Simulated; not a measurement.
# Polarisability and absorbance of two-dimensional TiSeS (model structure), part 2 of 2

Wanted: the polarisability per area and the absorbance of a TiSeS (model structure) sheet. The cell was made here by substitution or stacking, whether or not such a phase is known.

DFT, PBE, plane-wave PAW, default files, scalar-relativistic, independent-particle optical response without local fields.

So far: The structure; Relaxation.

## (3) Ground state and bands

First the ground state: is it a metal or has it a gap?

This step: DFT, PBE, plane-wave PAW, default files, scalar-relativistic, ground state.

Contents of input.yaml:

```yaml
crystal:
  lattice:
    - [3.4735680041, 2.8e-09, 0.0]
    - [-1.7367840045, 3.0081981319, 0.0]
    - [0.0, 0.0, 29.7027904747]
  atoms:
    - { symbol: Se, position: [0.6666666667, 0.3333333333, 0.368824239] }
    - { symbol: Ti, position: [0.0, 0.0, 0.3140351722] }
    - { symbol: S, position: [0.3333333333, 0.6666666667, 0.2689451011] }
  periodic: [true, true, false]
kpoints:
  mp_grid: { grid: [9, 9, 1] }
  band_path:
    path:
      - [0.0, 0.0, 0.0]
      - [0.5, 0.0, 0.0]
      - [0.33333333, 0.33333333, 0.0]
      - [0.0, 0.0, 0.0]
    npoints: 20
scf:
  occupations: { method: fermi_dirac, width: 0.05 }
  n_extra_bands: 7
hamiltonian:
  xc: pbe
  pseudopotentials: { kind: paw }
output:
  forces: true
  stress: true
  populations: true
  write_bands: true
```

Started as:

```sh
$ dft run input.yaml --threads 4 --pin off --max-ram 8192MiB --backend cpu --events-out ev --progress --plain --runs-dir out
```

Numbers of over 12 decimals in the logs are rounded to 6 here.

What it wrote:

```text
[...]
Crystal: 3 atoms, lattice volume = 310.370 Å³
Basis set: ecut = 420 eV, 6045 PW (Γ), exchange–correlation on 48×48×400 points (8 copies of the dense FFT grid, shifted against one another)
Bands: 24, of which v1, the nominal top of the filled ones, is band 17 counted from 1 (16 counted from 0)
Symmetry: 6 space group operations
[...]
k-points: 12 of 81 (time reversal used)
[...]
SCF iter   1: F=—  HF=-8874.478065 eV  |F-HF|=—  |Δ(HF+E_count)|=         —  Δρ=1.71e-3  dr2=1.10e-1  ethr=1.77e-3  ⟨swp⟩=12.9  Hψ=2074  notcnv=0
[...]
SCF iter   7: F=-8874.469479 eV  HF=-8874.469479 eV  |F-HF|=1.23e-7  |Δ(HF+E_count)|=   1.62e-6  Δρ=2.84e-6  dr2=1.51e-8  ethr=2.94e-10  ⟨swp⟩=16.0  Hψ=1979  notcnv=0
SCF 1 converged in 7 iterations: F = -8874.469479 eV  dr2 = 1.51e-8
[...]
NSCF: frozen V_eff on 61 k-points
SCF converged after 7 iterations
Free energy (F): -8874.469479 eV
[...]
Internal energy: -8874.463637 eV  (E = F + TS)
E sigma→0 (E₀):  -8874.466558 eV
Entropy (-TS):   -0.005842 eV (-1.947 meV/atom)
Fermi energy:    -5.455783 eV
[...]
--- Forces (eV/Å), atoms counted from 1 ---
  atom   1  Se    -0.00000000     0.00000000     0.00038217
  atom   2  Ti     0.00000000    -0.00000000    -0.00058500
  atom   3  S      0.00000000    -0.00000000     0.00022716
  max |Σ_I F_I| component: 2.43e-5 eV/Å
--- 2D stress c σ (N/m, compression-positive) ---
        0.006820      -0.000000       0.000000
        0.000000       0.006820       0.000000
        0.000000       0.000000       0.000000
  P = ½ c Tr σ = 0.0068 N/m
--- Band table (eV; the first three rows and the last of 12) ---
  k-point 0: bands = [... 13 lower, -8.1656, -7.0118, -5.1224, -5.1224, -5.0406, -5.0406, -4.4620, -1.9456, ... 3 higher]
  k-point 1: bands = [... 13 lower, -8.1326, -6.7371, -6.2662, -5.7738, -4.8794, -4.4344, -4.1559, -2.4676, ... 3 higher]
  k-point 2: bands = [... 13 lower, -8.0845, -7.8702, -6.5549, -6.3009, -5.0647, -4.0740, -3.9505, -2.7870, ... 3 higher]
  k-point 11: bands = [... 13 lower, -9.4359, -8.2034, -7.9076, -7.7805, -4.3831, -4.0896, -3.9488, -2.6172, ... 3 higher]
  the weakly bound empty levels are not read free of the cell's end (no_gap_told)
--- Löwdin populations: 3 sites ---
  site symbol       q [e]
     0     Se     16.2685
     1     Ti     11.2428
     2      S      6.3339
  spilling = 0.004554 (of n_electrons = 34.000000)
```

The job ended after 2.5 s (4 threads of AMD EPYC 9R45, shared host; peak memory 0.8 GiB).

Read-outs, printed or worked out from the files:

* free energy: -8874.4695 eV
* Fermi energy: -5.456 eV
* electrons: 34
* symmetry operations: 6
* gap on the path: 0 eV

There are states at the Fermi level within the smearing, so the occupations stay smeared and the carriers get a Drude term.

The electronic bands at the labelled points (eV, zero at the Fermi level; # counts the bands kept):

| point | #4 | #5 | #6 | #7 | #8 | #9 | #10 | #11 |
| --- | --- | --- | --- | --- | --- | --- | --- | --- |
| Γ | -2.71 | -1.56 | 0.33 | 0.33 | 0.41 | 0.41 | 0.99 | 3.51 |
| M | -2.84 | -2.74 | -1.99 | -1.15 | 0.03 | 1.37 | 1.72 | 3.41 |
| K | -3.98 | -2.75 | -2.45 | -2.33 | 1.07 | 1.37 | 1.51 | 2.84 |
| Γ | -2.71 | -1.56 | 0.33 | 0.33 | 0.41 | 0.41 | 0.99 | 3.51 |

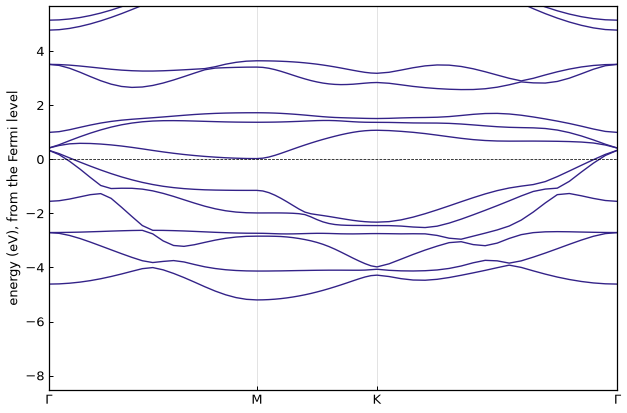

Electronic bands along the path.

## (4) Spectrum

The spectrum is a sum over vertical transitions between filled and empty bands at the fixed density, so many empty bands are needed.

This step: DFT, PBE, plane-wave PAW, default files, scalar-relativistic, independent-particle optical response without local fields.

input.yaml, the sections that differ from step 3:

```yaml
kpoints:
  mp_grid: { grid: [12, 12, 1] }
scf:
  occupations: { method: fermi_dirac, width: 0.05 }
output:
  optics:
    e_range: [0, 10]
    de: 0.05
    sigma: 0.1
    drude_damping: 0.03
    nscf_kmesh: { grid: [21, 21, 1] }
    bands: { spectra_wanted_up_to: 10 }
# crystal, hamiltonian: as in step 3
```

What it wrote:

```text
[...]
Crystal: 3 atoms, lattice volume = 310.370 Å³
Basis set: ecut = 420 eV, 6045 PW (Γ)
Bands: 21, of which v1, the nominal top of the filled ones, is band 17 counted from 1 (16 counted from 0)
Symmetry: 6 space group operations
[...]
k-points: 19 of 144 (time reversal used)
[...]
SCF iter   1: F=—  HF=-8874.477816 eV  |F-HF|=—  |Δ(HF+E_count)|=         —  Δρ=1.79e-3  dr2=1.17e-1  ethr=1.77e-3  ⟨swp⟩=11.7  Hψ=2715  notcnv=0
[...]
SCF iter  12: F=-8874.468079 eV  HF=-8874.468079 eV  |F-HF|=2.18e-11  |Δ(HF+E_count)|=  1.82e-11  Δρ=2.75e-8  dr2=3.82e-12  ethr=1.00e-12  ⟨swp⟩=5.0  Hψ=1270  notcnv=0
SCF 1 converged in 12 iterations: F = -8874.468079 eV  dr2 = 3.82e-12
[...]
WARN: output.optics: on 5 of the rows wanted, those up to 10.000 eV, the energy-loss function is not bounded in the bands left out, and is left empty along some axis. In full: what the bands over the 51 summed would add to eps1, eps2 and the energy-loss function is held between a lower and an upper bound (7 Lanczos steps). eps1, eps2 and their loss function (loss_summed_bands) are given on every row as the summed ban [...]
SCF converged after 12 iterations
Free energy (F): -8874.468079 eV
[...]
Internal energy: -8874.463054 eV  (E = F + TS)
E sigma→0 (E₀):  -8874.465567 eV
Entropy (-TS):   -0.005026 eV (-1.675 meV/atom)
Fermi energy:    -5.465178 eV
[...]
--- Band table (eV; the first three rows and the last of 19) ---
  k-point 0: bands = [... 13 lower, -8.1636, -7.0079, -5.1170, -5.1170, -5.0404, -5.0404, -4.4620, -1.9434]
  k-point 1: bands = [... 13 lower, -8.1439, -6.8138, -5.9136, -5.6061, -4.8652, -4.5755, -4.2458, -2.2865]
  k-point 2: bands = [... 13 lower, -8.1020, -7.1119, -6.5267, -6.0641, -4.9506, -4.2052, -4.0230, -2.7390]
  k-point 18: bands = [... 13 lower, -9.4302, -8.1985, -7.9066, -7.7760, -4.3833, -4.0890, -3.9484, -2.6164]
  the weakly bound empty levels are not read free of the cell's end (no_gap_told)
```

Run time: 25 s. Hardware: 4 threads; peak memory 1.9 GiB.

Read-outs, printed or worked out from the files:

| Quantity | Value |
| --- | --- |
| strongest absorbance peak | 1.275 eV |
| peak absorbance | 18.54 % |
| bands summed | 51 |
| spectra valid up to | 15.70 eV |
| program's estimate of the k-sum error in Im epsilon | 0.13 % |
| electrons in the f-sum | 17.59 |

The absorbance of the free sheet, E ∥ x or y has structure finer than the step of the table below, so its rows give means over 0.5 eV, whole bins alone (the curve runs from 0.3 to 10 eV). Peaks (eV: height): 1.30: 18.2, 3.85: 16.4, 5.50: 10.9, 7.65: 8.46.

Absorbance of the free sheet, E ∥ x or y against photon energy; means over each step:

| photon energy (eV) | absorbance of the free sheet, E ∥ x or y (%) |
| --- | --- |
| 1.0 | 7.88 |
| 1.5 | 10.1 |
| 2.0 | 3.77 |
| 2.5 | 5.80 |
| 3.0 | 6.04 |
| 3.5 | 8.95 |
| 4.0 | 13.8 |
| 4.5 | 13.1 |
| 5.0 | 9.43 |
| 5.5 | 8.31 |
| 6.0 | 5.60 |
| 6.5 | 3.87 |
| 7.0 | 3.34 |
| 7.5 | 6.58 |
| 8.0 | 6.12 |
| 8.5 | 8.06 |
| 9.0 | 10.9 |
| 9.5 | 11.2 |

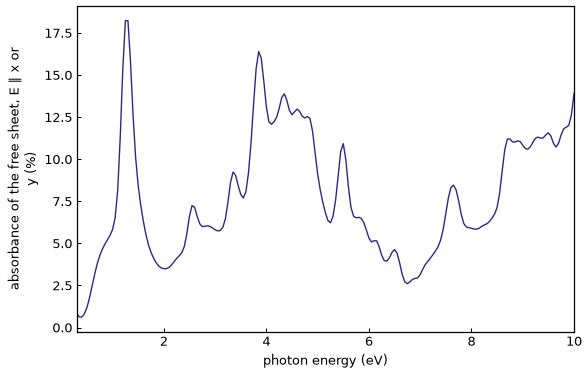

Absorbance of the free sheet, E ∥ x or y, plotted against photon energy.

The Im polarisability per area, E ∥ x or y has structure finer than the step of the table below, so its rows give means over 0.5 eV, whole bins alone (the curve runs from 0.3 to 10 eV). Peaks (eV: height): 1.25: 28.4, 3.85: 8.08.

The Im polarisability per area, E ∥ x or y by photon energy; means over each step:

| photon energy (eV) | Im polarisability per area, E ∥ x or y (Å) |
| --- | --- |
| 1.0 | 13.2 |
| 1.5 | 12.9 |
| 2.0 | 3.10 |
| 2.5 | 3.86 |
| 3.0 | 3.38 |
| 3.5 | 4.43 |
| 4.0 | 6.36 |
| 4.5 | 5.28 |
| 5.0 | 3.34 |
| 5.5 | 2.61 |
| 6.0 | 1.56 |
| 6.5 | 0.978 |
| 7.0 | 0.773 |
| 7.5 | 1.48 |
| 8.0 | 1.28 |
| 8.5 | 1.63 |
| 9.0 | 2.15 |
| 9.5 | 2.10 |

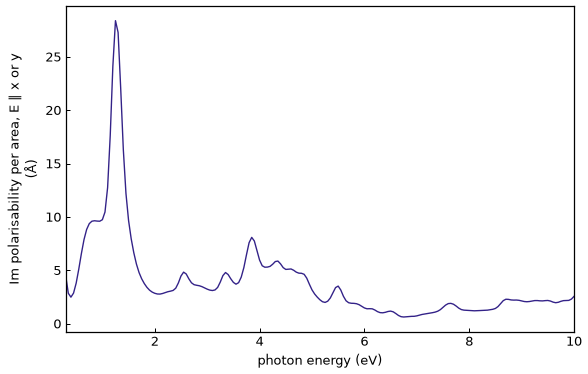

Im polarisability per area, E ∥ x or y against photon energy.

Table of Re polarisability per area, E ∥ x or y by photon energy:

| photon energy (eV) | Re polarisability per area, E ∥ x or y (Å) |
| --- | --- |
| 0.5 | 6.01 |
| 1.0 | 11.1 |
| 1.5 | -7.78 |
| 2.0 | -0.526 |
| 2.5 | 2.29 |
| 3.0 | 1.58 |
| 3.5 | 1.95 |
| 4.0 | -0.703 |
| 4.5 | -1.12 |
| 5.0 | -2.80 |
| 5.5 | -1.61 |
| 6.0 | -1.59 |
| 6.5 | -0.894 |
| 7.0 | -6.6e-4 |
| 7.5 | 0.640 |
| 8.0 | 0.0823 |
| 8.5 | 0.833 |
| 9.0 | 0.0912 |
| 9.5 | -0.0975 |
| 10.0 | 0.174 |

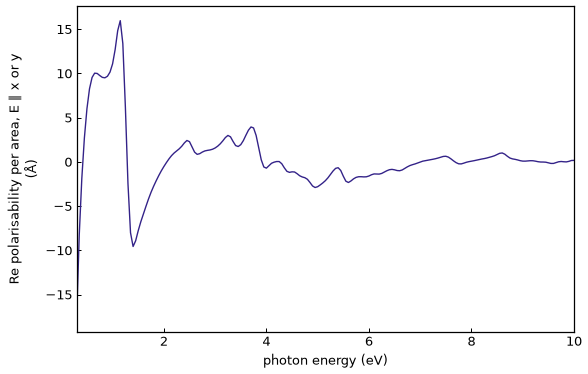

Re polarisability per area, E ∥ x or y, plotted against photon energy.

## (5) Outcome

```yaml
gap_on_the_path: 0 eV
strongest_absorbance_peak: 1.28 eV
peak_absorbance: 18.5 %
```

**Reading.** At this level (PBE, independent particles) the TiSeS sheet is metallic or nearly so and absorbs 4.1 % of green light at normal incidence. In the base run the highest peak of the absorbance, the carriers’ rise at the lowest energies apart, is 18.5 % of normally incident light, at 1.28 eV (E ∥ x, up to 10 eV). The carriers' damping of 0.03 eV is typed, not computed; it shapes the response at the lowest energies. The run has no spin polarisation; magnetic order or correlation, untested here, could change the spectrum. In the base run the cell is 29.7 Å high, and the in-plane polarisability is (ε − 1) times that height over 4π; a run in another cell uses its own height. The Fermi-Dirac width of 0.05 eV acts as an electron temperature of 580 K in the carriers' term.

[Logs are printed without paths, hosts, clocks, repeated set-up lines and the standing remarks that a program may print on its own settings, such as how far it seeks lower states.]

[Hosts, paths, dates, database ids (printed as entryN), source tags and the programs' standing remarks are cut or masked in the printed files.]
